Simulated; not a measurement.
# AlMg+ (triplet): wB97M-V, B2PLYP over vertical spin and charge gaps, def2-QZVPP

Aim: run AlMg+ (triplet) with these functionals over vertical spin and charge gaps, and hold them against the top wave-function level at the same points.

Computed with an electronic-structure code, Gaussian basis. Level: def2-QZVPP, all electrons in the functionals, frozen cores in the correlation of double hybrids and RPA.

Plan: wB97M-V, B2PLYP, at charge 1, triplet; charge 0, doublet; charge 0, quartet; charge 1, singlet; charge 1, quintet.

2 further runs of the same task are left out: 2 set aside as unsound or not needed.

## Step 1: The geometry

The geometry is a PBE0/def2-TZVP stationary point (not a proven minimum).

2 atoms, charge 1, spin multiplicity 3.

Atoms are counted from 1 here; the program's logs count them from 0.

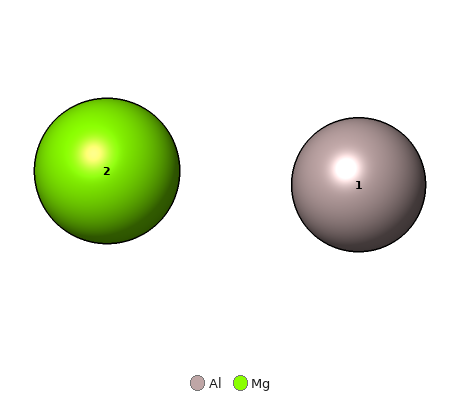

The geometry (aluminium light grey, magnesium green); atoms are numbered from 1 in the order of the file.

No dispersion term is added; wB97M-V holds VV10 nonlocal correlation.

The geometry shown and the zero of energy belong to the point charge 1, triplet. The yardstick, UCCSD(T), and other wave-function levels (R restricted, U unrestricted, valence and pair active spaces) come from earlier runs.

## Step 2: wB97M-V, charge 1, triplet

in.yaml

```yaml
crystal:
  periodic: [false, false, false]
  atoms:
    - {symbol: Al, position_ang: [0.000000, 0.000000, 0.000000]}
    - {symbol: Mg, position_ang: [0.000000, 0.000000, 2.704200]}
basis:
  gaussian: {orbitals: "def2-QZVPP.json"}
total_charge: 1
magnetization: {spin_polarized: true, initial_magnetization: 2}
hamiltonian: {xc: {name: wB97M-V}}
output: {orbitals: {seedname: orbitals}}
```

Run with:

```sh
$ dft run in.yaml --threads 1 --pin off --events-out ev --progress --plain --max-ram 2393MiB
```

Standard output:

```text
Functional definition: wB97M-V
  name "wB97M-V"
  cite "Mardirossian & Head-Gordon, J. Chem. Phys. 144, 214110 (2016) doi:10.1063/1.4952647"
  cite "Becke, J. Chem. Phys. 107, 8554 (1997) doi:10.1063/1.475007"
  cite "Vydrov & Van Voorhis, J. Chem. Phys. 133, 244103 (2010) doi:10.1063/1.3521275"
  # Of w^i u^j: cxij and so on, Table III.
  parameter omega = 0.3/bohr
  parameter cx = 0.15
  parameter cx01 = 1.007
  parameter cx10 = 0.259
  parameter css00 = 0.443
  parameter css04 = -1.437
  parameter css10 = -4.535
  parameter css20 = -3.390
  parameter css43 = 4.278
  parameter cos00 = 1.000
  parameter cos10 = 1.358
  parameter cos20 = 2.924
  parameter cos21 = -8.812
  parameter cos60 = -1.390
  parameter cos61 = 9.142
  parameter b = 6.0
  parameter c = 0.01
  gx(w, u) = 1 - cx + cx01*u + cx10*w
  gss(w, u) = css00 + css04*u^4 + css10*w + css20*w^2 + css43*w^4*u^3
  gos(w, u) = cos00 + cos10*w + (cos20 + cos21*u)*w^2 + (cos60 + cos61*u)*w^6
  exchange = spin_sum(e_x_unif_sr(omega)*gx(b97_w, b97_u_x)) + cx*exact_x_sr(omega) + exact_x_lr(omega)
  correlation = spin_sum(e_c_pw_mod_same_spin*gss(b97_w, b97_u_same))
      + integral(e_c_pw_mod_opposite_spin*gos(b97_w_opposite, b97_u_opposite)) + vv10(b, c)
730 factors; their error is unknown
187 factors; integrals over basis functions are off by at most 4.3e-5 eV
mean field evaluation 1: about -12031.6094 eV, gradient 6.5e0 eV
mean field evaluation 2: about -12031.8835 eV, gradient 2.8e0 eV
mean field evaluation 4: about -12031.9105 eV, gradient 2.3e-1 eV
mean field evaluation 8: about -12031.9419 eV, gradient 1.0e-1 eV
mean field evaluation 16: about -12031.9423 eV, gradient 2.8e-4 eV
mean field evaluation 32: about -12031.9423 eV, gradient 5.4e-6 eV
mean field -12031.94234271 eV, -442.1657255512 hartree, gradient 5.4e-6 eV, S^2 2.010535; 1 other end points of the search recorded, 0 dependent functions left out
reference -12031.94238937 eV, -442.1657272658 hartree; 13, 11 occupied and 120, 122 virtual orbitals, 730 factors
Total energy: -12031.94238937 eV, -442.1657272658 hartree
```

Wall time 33 s (1 thread of Arm Neoverse V2, shared host); peak memory 0.43 GiB.

From the report: ⟨S²⟩ of the determinant 2.011 (pure triplet: 2.00).

## Step 3: wB97M-V, charge 0, doublet

in.yaml: that of step 2 with these lines changed.

```diff
@@ -7,4 +7,3 @@
   gaussian: {orbitals: "def2-QZVPP.json"}
-total_charge: 1
-magnetization: {spin_polarized: true, initial_magnetization: 2}
+magnetization: {spin_polarized: true, initial_magnetization: 1}
 hamiltonian: {xc: {name: wB97M-V}}
```

Launched as before.

Standard output:

```text
Functional definition: wB97M-V
  name "wB97M-V"
  cite "Mardirossian & Head-Gordon, J. Chem. Phys. 144, 214110 (2016) doi:10.1063/1.4952647"
  cite "Becke, J. Chem. Phys. 107, 8554 (1997) doi:10.1063/1.475007"
  cite "Vydrov & Van Voorhis, J. Chem. Phys. 133, 244103 (2010) doi:10.1063/1.3521275"
  # Of w^i u^j: cxij and so on, Table III.
  parameter omega = 0.3/bohr
  parameter cx = 0.15
  parameter cx01 = 1.007
  parameter cx10 = 0.259
  parameter css00 = 0.443
  parameter css04 = -1.437
  parameter css10 = -4.535
  parameter css20 = -3.390
  parameter css43 = 4.278
  parameter cos00 = 1.000
  parameter cos10 = 1.358
  parameter cos20 = 2.924
  parameter cos21 = -8.812
  parameter cos60 = -1.390
  parameter cos61 = 9.142
  parameter b = 6.0
  parameter c = 0.01
  gx(w, u) = 1 - cx + cx01*u + cx10*w
  gss(w, u) = css00 + css04*u^4 + css10*w + css20*w^2 + css43*w^4*u^3
  gos(w, u) = cos00 + cos10*w + (cos20 + cos21*u)*w^2 + (cos60 + cos61*u)*w^6
  exchange = spin_sum(e_x_unif_sr(omega)*gx(b97_w, b97_u_x)) + cx*exact_x_sr(omega) + exact_x_lr(omega)
  correlation = spin_sum(e_c_pw_mod_same_spin*gss(b97_w, b97_u_same))
      + integral(e_c_pw_mod_opposite_spin*gos(b97_w_opposite, b97_u_opposite)) + vv10(b, c)
730 factors; their error is unknown
187 factors; integrals over basis functions are off by at most 4.3e-5 eV
mean field evaluation 1: about -12039.0023 eV, gradient 3.0e0 eV
mean field evaluation 2: about -12039.0822 eV, gradient 1.1e0 eV
mean field evaluation 4: about -12039.0950 eV, gradient 1.4e-1 eV
mean field evaluation 8: about -12039.1242 eV, gradient 5.8e-2 eV
mean field evaluation 16: about -12039.1248 eV, gradient 8.9e-4 eV
mean field evaluation 32: about -12038.9761 eV, gradient 1.1e0 eV
mean field -12039.12482719 eV, -442.4296769874 hartree, gradient 1.6e-5 eV, S^2 0.757437; 3 other end points of the search recorded, 0 dependent functions left out
reference -12039.12486558 eV, -442.4296783983 hartree; 13, 12 occupied and 120, 121 virtual orbitals, 730 factors
Total energy: -12039.12486558 eV, -442.4296783983 hartree
```

Wall time 33 s (1 thread of Arm Neoverse V2, shared host); peak memory 0.44 GiB.

From the report: ⟨S²⟩ of the determinant 0.757 (pure doublet: 0.75).

From charge 1, triplet: -165.6 kcal/mol.

## Step 4: wB97M-V, charge 0, quartet

in.yaml: that of step 3 with these lines changed.

```diff
@@ -7,3 +7,3 @@
   gaussian: {orbitals: "def2-QZVPP.json"}
-magnetization: {spin_polarized: true, initial_magnetization: 1}
+magnetization: {spin_polarized: true, initial_magnetization: 3}
 hamiltonian: {xc: {name: wB97M-V}}
```

Launched as before.

Standard output:

```text
Functional definition: wB97M-V
  name "wB97M-V"
  cite "Mardirossian & Head-Gordon, J. Chem. Phys. 144, 214110 (2016) doi:10.1063/1.4952647"
  cite "Becke, J. Chem. Phys. 107, 8554 (1997) doi:10.1063/1.475007"
  cite "Vydrov & Van Voorhis, J. Chem. Phys. 133, 244103 (2010) doi:10.1063/1.3521275"
  # Of w^i u^j: cxij and so on, Table III.
  parameter omega = 0.3/bohr
  parameter cx = 0.15
  parameter cx01 = 1.007
  parameter cx10 = 0.259
  parameter css00 = 0.443
  parameter css04 = -1.437
  parameter css10 = -4.535
  parameter css20 = -3.390
  parameter css43 = 4.278
  parameter cos00 = 1.000
  parameter cos10 = 1.358
  parameter cos20 = 2.924
  parameter cos21 = -8.812
  parameter cos60 = -1.390
  parameter cos61 = 9.142
  parameter b = 6.0
  parameter c = 0.01
  gx(w, u) = 1 - cx + cx01*u + cx10*w
  gss(w, u) = css00 + css04*u^4 + css10*w + css20*w^2 + css43*w^4*u^3
  gos(w, u) = cos00 + cos10*w + (cos20 + cos21*u)*w^2 + (cos60 + cos61*u)*w^6
  exchange = spin_sum(e_x_unif_sr(omega)*gx(b97_w, b97_u_x)) + cx*exact_x_sr(omega) + exact_x_lr(omega)
  correlation = spin_sum(e_c_pw_mod_same_spin*gss(b97_w, b97_u_same))
      + integral(e_c_pw_mod_opposite_spin*gos(b97_w_opposite, b97_u_opposite)) + vv10(b, c)
730 factors; their error is unknown
187 factors; integrals over basis functions are off by at most 4.3e-5 eV
mean field evaluation 1: about -12036.8814 eV, gradient 6.5e0 eV
mean field evaluation 2: about -12037.3099 eV, gradient 3.8e0 eV
mean field evaluation 4: about -12037.4270 eV, gradient 4.1e-1 eV
mean field evaluation 8: about -12037.4515 eV, gradient 9.2e-2 eV
mean field evaluation 16: about -12037.4796 eV, gradient 1.5e-3 eV
mean field evaluation 32: about -12037.4586 eV, gradient 7.8e-1 eV
mean field -12037.47962333 eV, -442.3692168607 hartree, gradient 5.6e-6 eV, S^2 3.759064; 3 other end points of the search recorded, 0 dependent functions left out
reference -12037.47965926 eV, -442.3692181811 hartree; 14, 11 occupied and 119, 122 virtual orbitals, 730 factors
Total energy: -12037.47965926 eV, -442.3692181811 hartree
```

Wall time 75 s (1 thread of Arm Neoverse V2, shared host); peak memory 0.43 GiB.

From the report: ⟨S²⟩ of the determinant 3.759 (pure quartet: 3.75).

From charge 1, triplet: -127.7 kcal/mol.

## Step 5: wB97M-V, charge 1, singlet

in.yaml: that of step 4 with these lines changed.

```diff
@@ -7,3 +7,4 @@
   gaussian: {orbitals: "def2-QZVPP.json"}
-magnetization: {spin_polarized: true, initial_magnetization: 3}
+total_charge: 1
+magnetization: {spin_polarized: true, initial_magnetization: 0}
 hamiltonian: {xc: {name: wB97M-V}}
```

Same command.

Standard output:

```text
Functional definition: wB97M-V
  name "wB97M-V"
  cite "Mardirossian & Head-Gordon, J. Chem. Phys. 144, 214110 (2016) doi:10.1063/1.4952647"
  cite "Becke, J. Chem. Phys. 107, 8554 (1997) doi:10.1063/1.475007"
  cite "Vydrov & Van Voorhis, J. Chem. Phys. 133, 244103 (2010) doi:10.1063/1.3521275"
  # Of w^i u^j: cxij and so on, Table III.
  parameter omega = 0.3/bohr
  parameter cx = 0.15
  parameter cx01 = 1.007
  parameter cx10 = 0.259
  parameter css00 = 0.443
  parameter css04 = -1.437
  parameter css10 = -4.535
  parameter css20 = -3.390
  parameter css43 = 4.278
  parameter cos00 = 1.000
  parameter cos10 = 1.358
  parameter cos20 = 2.924
  parameter cos21 = -8.812
  parameter cos60 = -1.390
  parameter cos61 = 9.142
  parameter b = 6.0
  parameter c = 0.01
  gx(w, u) = 1 - cx + cx01*u + cx10*w
  gss(w, u) = css00 + css04*u^4 + css10*w + css20*w^2 + css43*w^4*u^3
  gos(w, u) = cos00 + cos10*w + (cos20 + cos21*u)*w^2 + (cos60 + cos61*u)*w^6
  exchange = spin_sum(e_x_unif_sr(omega)*gx(b97_w, b97_u_x)) + cx*exact_x_sr(omega) + exact_x_lr(omega)
  correlation = spin_sum(e_c_pw_mod_same_spin*gss(b97_w, b97_u_same))
      + integral(e_c_pw_mod_opposite_spin*gos(b97_w_opposite, b97_u_opposite)) + vv10(b, c)
730 factors; their error is unknown
187 factors; integrals over basis functions are off by at most 4.3e-5 eV
mean field evaluation 1: about -12033.6584 eV, gradient 4.0e0 eV
mean field evaluation 2: about -12033.7143 eV, gradient 1.3e0 eV
mean field evaluation 4: about -12033.7205 eV, gradient 8.1e-2 eV
mean field evaluation 8: about -12033.7475 eV, gradient 5.3e-3 eV
mean field evaluation 16: about -12032.7545 eV, gradient 3.8e0 eV
mean field -12033.74745495 eV, -442.2320622024 hartree, gradient 3.8e-5 eV, S^2 0.000000; 2 other end points of the search recorded, 0 dependent functions left out
reference -12033.74750205 eV, -442.2320639333 hartree; 12, 12 occupied and 121, 121 virtual orbitals, 730 factors
Total energy: -12033.74750205 eV, -442.2320639333 hartree
```

Run time: 13 s. Hardware: 1 thread of Arm Neoverse V2, shared host; peak memory 0.36 GiB.

From the report: ⟨S²⟩ of the determinant 0.000 (pure singlet: 0.00).

From charge 1, triplet: -41.6 kcal/mol.

## Step 6: wB97M-V, charge 1, quintet

in.yaml: that of step 5 with these lines changed.

```diff
@@ -8,3 +8,3 @@
 total_charge: 1
-magnetization: {spin_polarized: true, initial_magnetization: 0}
+magnetization: {spin_polarized: true, initial_magnetization: 4}
 hamiltonian: {xc: {name: wB97M-V}}
```

Launched as before.

Standard output:

```text
Functional definition: wB97M-V
  name "wB97M-V"
  cite "Mardirossian & Head-Gordon, J. Chem. Phys. 144, 214110 (2016) doi:10.1063/1.4952647"
  cite "Becke, J. Chem. Phys. 107, 8554 (1997) doi:10.1063/1.475007"
  cite "Vydrov & Van Voorhis, J. Chem. Phys. 133, 244103 (2010) doi:10.1063/1.3521275"
  # Of w^i u^j: cxij and so on, Table III.
  parameter omega = 0.3/bohr
  parameter cx = 0.15
  parameter cx01 = 1.007
  parameter cx10 = 0.259
  parameter css00 = 0.443
  parameter css04 = -1.437
  parameter css10 = -4.535
  parameter css20 = -3.390
  parameter css43 = 4.278
  parameter cos00 = 1.000
  parameter cos10 = 1.358
  parameter cos20 = 2.924
  parameter cos21 = -8.812
  parameter cos60 = -1.390
  parameter cos61 = 9.142
  parameter b = 6.0
  parameter c = 0.01
  gx(w, u) = 1 - cx + cx01*u + cx10*w
  gss(w, u) = css00 + css04*u^4 + css10*w + css20*w^2 + css43*w^4*u^3
  gos(w, u) = cos00 + cos10*w + (cos20 + cos21*u)*w^2 + (cos60 + cos61*u)*w^6
  exchange = spin_sum(e_x_unif_sr(omega)*gx(b97_w, b97_u_x)) + cx*exact_x_sr(omega) + exact_x_lr(omega)
  correlation = spin_sum(e_c_pw_mod_same_spin*gss(b97_w, b97_u_same))
      + integral(e_c_pw_mod_opposite_spin*gos(b97_w_opposite, b97_u_opposite)) + vv10(b, c)
730 factors; their error is unknown
187 factors; integrals over basis functions are off by at most 4.3e-5 eV
mean field evaluation 1: about -12027.2867 eV, gradient 5.4e0 eV
mean field evaluation 2: about -12027.5562 eV, gradient 2.3e0 eV
mean field evaluation 4: about -12027.5895 eV, gradient 2.8e-1 eV
mean field evaluation 8: about -12027.6263 eV, gradient 1.1e-1 eV
mean field evaluation 16: about -12027.6267 eV, gradient 2.3e-4 eV
mean field -12027.62665448 eV, -442.0071269340 hartree, gradient 1.2e-5 eV, S^2 6.000030; 1 other end points of the search recorded, 0 dependent functions left out
reference -12027.62670042 eV, -442.0071286222 hartree; 14, 10 occupied and 119, 123 virtual orbitals, 730 factors
Total energy: -12027.62670042 eV, -442.0071286222 hartree
```

It took 35 s on 1 thread of Arm Neoverse V2, shared host; peak memory 0.43 GiB.

From the report: ⟨S²⟩ of the determinant 6.000 (pure quintet: 6.00).

From charge 1, triplet: +99.5 kcal/mol.

(Continued in part 2 of 2.)
